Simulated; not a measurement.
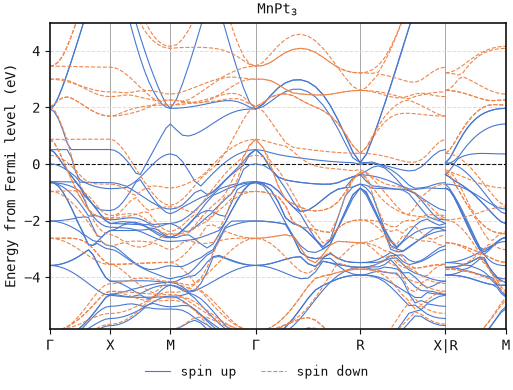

Band structure. Energies are counted from the Fermi level.

Which Bravais lattice do the labels of the path belong to?

A simple cubic lattice: the path Γ–X–M–Γ–R–X|R–M runs through the special points of its Brillouin zone.

Input of the run:

```
crystal:
  lattice:
    - [3.9266235736, 0.0, 0.0]
    - [0.0, 3.9266235736, 0.0]
    - [0.0, 0.0, 3.9266235736]
  atoms:
    - { symbol: Mn, position: [0.0, 0.0, 0.0], spin: 4.0 }
    - { symbol: Pt, position: [0.0, 0.5, 0.5] }
    - { symbol: Pt, position: [0.5, 0.0, 0.5] }
    - { symbol: Pt, position: [0.5, 0.5, 0.0] }
basis:
  ecutwfc: 500
kpoints:
  mp_grid: { grid: [12, 12, 12] }
  band_path:
    path:
      - [[0.0, 0.0, 0.0], [0.0, 0.5, 0.0], [0.5, 0.5, 0.0], [0.0, 0.0, 0.0], [0.5, 0.5, 0.5], [0.0, 0.5, 0.0]]
      - [[0.5, 0.5, 0.5], [0.5, 0.5, 0.0]]
    npoints: 14
hamiltonian:
  xc: r2scan
scf:
  occupations: { method: gaussian, width: 0.1 }
  n_extra_bands: 10
output:
  forces: true
  stress: true
  eigenvalues: true
  populations: true
  dos: { projected: true, de: 0.02, nscf_kmesh: { grid: [18, 18, 18] } }
  bader: true
  write_density: true
  write_potential: true
  elf: true
  volumetric_format: npy
magnetization:
  spin_polarized: true
```

Run as:
```bash
dft run input.yaml --threads 1 --pin off --max-ram 2560MiB --backend cpu --events-out ev --progress --plain --runs-dir out
```

Metal, semiconductor or insulator?

A metal: bands cross the Fermi level along this path.

On which lines of the path do bands cross the Fermi level?

Bands cross the Fermi level on every line of the path.

Which levels at M lie nearest to the Fermi level?

At M the nearest levels lie 0.85 eV below and 0.35 eV above the Fermi level.

The run may have settled in a state above the lowest, so this need not be the ground state. Spin-orbit coupling is left out, which matters for Pt.

Run time: a run of the r2SCAN single point behind this (4 atoms in its input) needed 3.8 min of wall time on one thread of Arm Neoverse V1, with a peak memory of 0.92 GiB. The host was shared, so the time is rough. The program was a development build.
